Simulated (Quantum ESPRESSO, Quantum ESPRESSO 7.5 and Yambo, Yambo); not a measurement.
# Quasiparticle gap of TiO2 (Anatase) in Yambo

How does a plane-wave GW calculation on TiO2 (Anatase) run from the first input to the gap?

Main program and level: Quantum ESPRESSO 7.5 and Yambo 5.3.0; PBE and many-body steps on it, plane waves.

**The experiments to reproduce.**

- Gap 3.98 eV: direct quasiparticle gap around Gamma; experiment quoted from earlier work; bulk crystal (anatase, value from earlier experiment) (quoted in “Giant exciton Mott density in anatase TiO2”, 2020, arxiv:2007.10051).

- Gap 3.2 eV: optical gap from absorption spectra; UV-visible absorption with integrating sphere; powder (commercial anatase pigment powder, mean diameter about 270 nm, uncoated and alumina-coated) (“Suppressing the Photocatalytic Activity of TiO2 Nanoparticles by Extremely Thin Al2O3 Films Grown by Gas-Phase Deposition at Ambient Conditions”, 2018, pmc:5853694).

- Gap 3.28 eV: optical band gap from diffuse reflectance, bare TiO2; UV-Vis diffuse reflectance spectroscopy; powder (undecorated commercial pigmentary anatase powder (Kronos 1077), primary particles about 130 nm) (“Nano-MnO2 Decoration of TiO2 Microparticles to Promote Gaseous Ethanol Visible Photoremoval”, 2018, pmc:6164255).

- Gap 3.87 eV: direct optical gap from Tauc plot; UV-vis absorption, Tauc plot; film (thin TiO2 layer grown by atomic layer deposition) (“Development of 2-in-1 Sensors for the Safety Assessment of Lithium-Ion Batteries via Early Detection of Vapors Produced by Electrolyte Solvents”, 2023, pmc:10251352).

- Gap 3.17 eV: gap from valence band edge and flat band potential; valence-band XPS and Mott-Schottky plots; film (“Enhancement of Titania Photoanode Performance by Sandwiching Copper between Two Titania Layers”, 2020, pmc:7579609).

This is a selection; 13 further reports are not listed.

### 1. Starting point

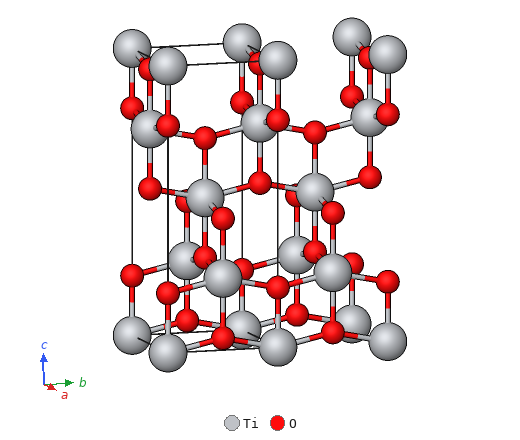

Start, viewed slightly off an axis; titanium light grey, oxygen red. 1×2×1 cells are drawn. This picture shows the conventional cell, with its axes. Some periodic images of atoms are drawn too.

Coordinates:

```cif
data_structure
_symmetry_space_group_name_H-M 'I4_1/amd:1'
_symmetry_Int_Tables_number 141
_cell_length_a 3.7842
_cell_length_b 3.7842
_cell_length_c 9.5146
_cell_angle_alpha 90.000
_cell_angle_beta 90.000
_cell_angle_gamma 90.000
_cell_volume 136.25
loop_
_atom_site_label
_atom_site_type_symbol
_atom_site_symmetry_multiplicity
_atom_site_Wyckoff_symbol
_atom_site_fract_x
_atom_site_fract_y
_atom_site_fract_z
_atom_site_occupancy
Ti1 Ti 4 a 0.00000 0.00000 0.00000 1
O1 O 8 e 0.00000 0.00000 0.20810 1
```

The cell and positions come from the Crystallography Open Database and are kept as given unless a step says otherwise.

### 2. Ground state

This step: Quantum ESPRESSO 7.5; DFT, PBE, plane waves, norm-conserving pseudopotentials.

The ground-state density comes first.

Contents of pw.in:

```
&control
  calculation = 'scf'
  prefix = 'x'
  outdir = 'o'
  pseudo_dir = 'pseudo'
/
&system
  ibrav = 0
  nat = 6
  ntyp = 2
  ecutwfc = 76.0
  nbnd = 31
  force_symmorphic = .true.
/
&electrons
  conv_thr = 1e-10
  electron_maxstep = 80
  mixing_beta = 0.5
/
ATOMIC_SPECIES
  Ti 47.867 Ti.upf
  O 15.999 O.upf
CELL_PARAMETERS angstrom
  -1.8921000000 1.8921000000 4.7573000000
  1.8921000000 -1.8921000000 4.7573000000
  1.8921000000 1.8921000000 -4.7573000000
ATOMIC_POSITIONS crystal
  Ti 0.0000000000 0.0000000000 0.0000000000
  Ti 0.7500000000 0.2500000000 0.5000000000
  O 0.2081000000 0.2081000000 0.0000000000
  O 0.9581000000 0.4581000000 0.5000000000
  O 0.5419000000 0.0419000000 0.5000000000
  O 0.7919000000 0.7919000000 0.0000000000
K_POINTS automatic
  8 8 8 0 0 0
```

Command:

```sh
> OMP_NUM_THREADS=1 mpirun -n 8 pw.x -nk 8 -in pw.in > pw.out
```

Output:

```text
Program PWSCF v.7.5 starts

     This program is part of the open-source Quantum ESPRESSO suite
     for quantum simulation of materials; please cite
         "P. Giannozzi et al., J. Phys.:Condens. Matter 21 395502 (2009);
         "P. Giannozzi et al., J. Phys.:Condens. Matter 29 465901 (2017);
         "P. Giannozzi et al., J. Chem. Phys. 152 154105 (2020);
     in publications or presentations arising from this work. More details at
     Message from routine setup:
     using ibrav=0 with symmetry is DISCOURAGED, use correct ibrav instead

     G-vector sticks info

     bravais-lattice index     =            0
     lattice parameter (alat)  =      10.3145  a.u.
     unit-cell volume          =     459.7326 (a.u.)^3
     number of atoms/cell      =            6
     number of atomic types    =            2
     number of electrons       =        48.00
     number of Kohn-Sham states=           31
     kinetic-energy cutoff     =      76.0000  Ry
     charge density cutoff     =     304.0000  Ry
     scf convergence threshold =      1.0E-10
     mixing beta               =       0.5000
     number of iterations used =            8  plain     mixing
     Exchange-correlation= PBE
                           (   1   4   3   4   0   0   0)

     celldm(1)=  10.314510  celldm(2)=   0.000000  celldm(3)=   0.000000
     celldm(4)=   0.000000  celldm(5)=   0.000000  celldm(6)=   0.000000

     crystal axes: (cart. coord. in units of alat)
               a(1) = (  -0.346653   0.346653   0.871587 )
               a(2) = (   0.346653  -0.346653   0.871587 )
               a(3) = (   0.346653   0.346653  -0.871587 )

     reciprocal axes: (cart. coord. in units 2 pi/alat)
               b(1) = (  0.000000  1.442367  0.573666 )
               b(2) = (  1.442367  0.000000  0.573666 )
               b(3) = (  1.442367  1.442367  0.000000 )
     Pseudo is Norm-conserving + core correction, Zval = 12.0
     Generated using ONCVPSP code by D. R. Hamann
     Using radial grid of 1586 points,  6 beta functions with:
     Pseudo is Norm-conserving + core correction, Zval =  6.0
     Generated using ONCVPSP code by D. R. Hamann
     Using radial grid of  936 points,  5 beta functions with:
     Ti               12.00    47.86700     Ti( 1.00)
     O                 6.00    15.99900     O ( 1.00)

      8 Sym. Ops. (no inversion) found

   Cartesian axes

     site n.     atom                  positions (alat units)
         1        Ti     tau(   1) = (   0.0000000   0.0000000   0.0000000  )
         2        Ti     tau(   2) = (   0.0000000   0.3466525   0.4357936  )
         3        O      tau(   3) = (   0.0000000   0.0000000   0.3627546  )
         4        O      tau(   4) = (   0.0000000   0.3466525   0.7985481  )
         5        O      tau(   5) = (  -0.0000000   0.3466525   0.0730390  )
         6        O      tau(   6) = (  -0.0000000  -0.0000000   1.3804197  )

     number of k points=    59
                       cart. coord. in units 2pi/alat
        k(    1) = (   0.0000000   0.0000000   0.0000000), wk =   0.0039062
        k(    2) = (   0.1802958   0.1802958   0.0000000), wk =   0.0156250
        k(    3) = (   0.3605917   0.3605917   0.0000000), wk =   0.0156250
        k(    4) = (   0.5408875   0.5408875   0.0000000), wk =   0.0156250
        k(    5) = (  -0.7211833  -0.7211833   0.0000000), wk =   0.0078125
        k(    6) = (   0.1802958   0.0000000   0.0717083), wk =   0.0312500
        k(    7) = (   0.3605917   0.1802958   0.0717083), wk =   0.0625000
        k(    8) = (   0.5408875   0.3605917   0.0717083), wk =   0.0625000
        k(    9) = (   0.7211833   0.5408875   0.0717083), wk =   0.0625000
        k(   10) = (   0.3605917   0.0000000   0.1434165), wk =   0.0312500
     [... 47 further rows ...]
        k(   58) = (  -1.2620708  -0.1802958   0.0000000), wk =   0.0156250
        k(   59) = (  -1.4423666  -1.4423666  -0.5736661), wk =   0.0039062

     Dense  grid:    41149 G-vectors     FFT dimensions: (  60,  60,  60)

     Initial potential from superposition of free atoms

     starting charge      47.9968, renormalised to      48.0000
     Starting wfcs are   36 randomized atomic wfcs

     per-process dynamical memory:    66.0 Mb

     Self-consistent Calculation

     iteration #  1     ecut=    76.00 Ry     beta= 0.50

     total energy              =    -369.29599336 Ry
     estimated scf accuracy    <       2.82425392 Ry

     iteration #  2     ecut=    76.00 Ry     beta= 0.50

     total energy              =    -368.49005469 Ry
     estimated scf accuracy    <       9.66471229 Ry

     iteration #  3     ecut=    76.00 Ry     beta= 0.50

     total energy              =    -370.44828473 Ry
     estimated scf accuracy    <       0.24364835 Ry

     iteration #  4     ecut=    76.00 Ry     beta= 0.50

     total energy              =    -370.40162058 Ry
     estimated scf accuracy    <       0.16701201 Ry

     iteration #  5     ecut=    76.00 Ry     beta= 0.50

     total energy              =    -370.43194545 Ry
     estimated scf accuracy    <       0.00051886 Ry

     iteration #  6     ecut=    76.00 Ry     beta= 0.50

     total energy              =    -370.43342010 Ry
     estimated scf accuracy    <       0.00635734 Ry

     iteration #  7     ecut=    76.00 Ry     beta= 0.50

     total energy              =    -370.43402565 Ry
     estimated scf accuracy    <       0.00018714 Ry

     iteration #  8     ecut=    76.00 Ry     beta= 0.50

     total energy              =    -370.43414022 Ry
     estimated scf accuracy    <       0.00026169 Ry

     iteration #  9     ecut=    76.00 Ry     beta= 0.50

     total energy              =    -370.43407799 Ry
     estimated scf accuracy    <       0.00023569 Ry

     iteration # 10     ecut=    76.00 Ry     beta= 0.50

     total energy              =    -370.43409136 Ry
     estimated scf accuracy    <       0.00002745 Ry

     iteration # 11     ecut=    76.00 Ry     beta= 0.50

     total energy              =    -370.43409426 Ry
     estimated scf accuracy    <       0.00000311 Ry

     iteration # 12     ecut=    76.00 Ry     beta= 0.50

     total energy              =    -370.43409542 Ry
     estimated scf accuracy    <       0.00000052 Ry

     iteration # 13     ecut=    76.00 Ry     beta= 0.50

     total energy              =    -370.43409544 Ry
     estimated scf accuracy    <       0.00000012 Ry

     iteration # 14     ecut=    76.00 Ry     beta= 0.50

     total energy              =    -370.43409547 Ry
     estimated scf accuracy    <          1.8E-10 Ry

     iteration # 15     ecut=    76.00 Ry     beta= 0.50

     End of self-consistent calculation

          k = 0.0000 0.0000 0.0000 (  5117 PWs)   bands (ev):

   -49.0009 -48.9398 -25.4933 -25.2535 -25.2535 -25.1811 -25.1811 -25.0963
   -10.2630  -9.2466  -9.1005  -8.7619   3.3974   3.5164   3.5164   3.9209
     5.2684   5.2684   5.3151   6.5646   6.5681   6.5681   6.8689   6.8689
     9.4863  10.2323  11.3622  11.3622  11.3917  11.3917  12.4354

          k = 0.1803 0.1803 0.0000 (  5138 PWs)   bands (ev):

   -48.9979 -48.9415 -25.4917 -25.2815 -25.2627 -25.1969 -25.1809 -25.0913
   -10.1143  -9.1564  -9.0373  -8.7186   3.2168   3.3450   3.3645   3.9403
     4.9788   5.3728   5.4554   6.1823   6.2389   6.2509   6.6223   7.0318
    10.0979  10.3135  10.8133  11.1473  11.1551  11.3659  12.9132

          k = 0.3606 0.3606 0.0000 (  5174 PWs)   bands (ev):

   -48.9897 -48.9466 -25.4873 -25.3429 -25.2838 -25.2352 -25.1754 -25.0907
    -9.7245  -8.9519  -8.8739  -8.6181   2.7634   3.0236   3.2584   4.1112
     4.4762   4.7926   4.9612   5.3513   5.5006   6.3811   6.7311   7.0918
    10.3598  10.5071  10.8850  11.1125  11.1422  11.6901  13.2138

          k = 0.5409 0.5409 0.0000 (  5140 PWs)   bands (ev):

     [... further k-points ...]

     highest occupied, lowest unoccupied level (ev):     7.3003    9.4863

!    total energy              =    -370.43409547 Ry
     estimated scf accuracy    <          9.7E-11 Ry

     The total energy is the sum of the following terms:
     one-electron contribution =    -158.75557725 Ry
     hartree contribution      =     100.85441654 Ry
     xc contribution           =     -68.35606542 Ry
     ewald contribution        =    -244.17686934 Ry

     convergence has been achieved in  15 iterations

     XML data file, charge density, pseudopotentials, collected wavefunctions

=------------------------------------------------------------------------------=
   JOB DONE.
=------------------------------------------------------------------------------=
```

The job ended after 1.9 min (8 MPI ranks of Intel Xeon Platinum 8375C at 2.90GHz (Ice Lake), shared host; peak memory 0.94 GiB).

This step gave:

```yaml
total_energy: -5040.0126 eV
gap: 2.186 eV
k_of_the_valence_top: 0, 0, 0.375
k_of_the_conduction_bottom: 0, 0, 0
least_direct_gap: 2.492 eV
```

The gap is indirect, with the least direct gap 0.31 eV higher.

(Continued in part 2 of 3.)

[Paths, hosts, dates, memory and timing lines, banners, echoed tables and standing remarks are left out of the program output.]

[Logs are printed without paths, hosts, clocks, repeated set-up lines and the standing remarks that a program may print on its own settings, such as how far it seeks lower states.]

[Runs of the session that timed out or met a known fault of the program may be left out.]

[Hosts, paths, dates, database ids (printed as entryN), source tags and the programs' standing remarks are cut or masked in the printed files.]
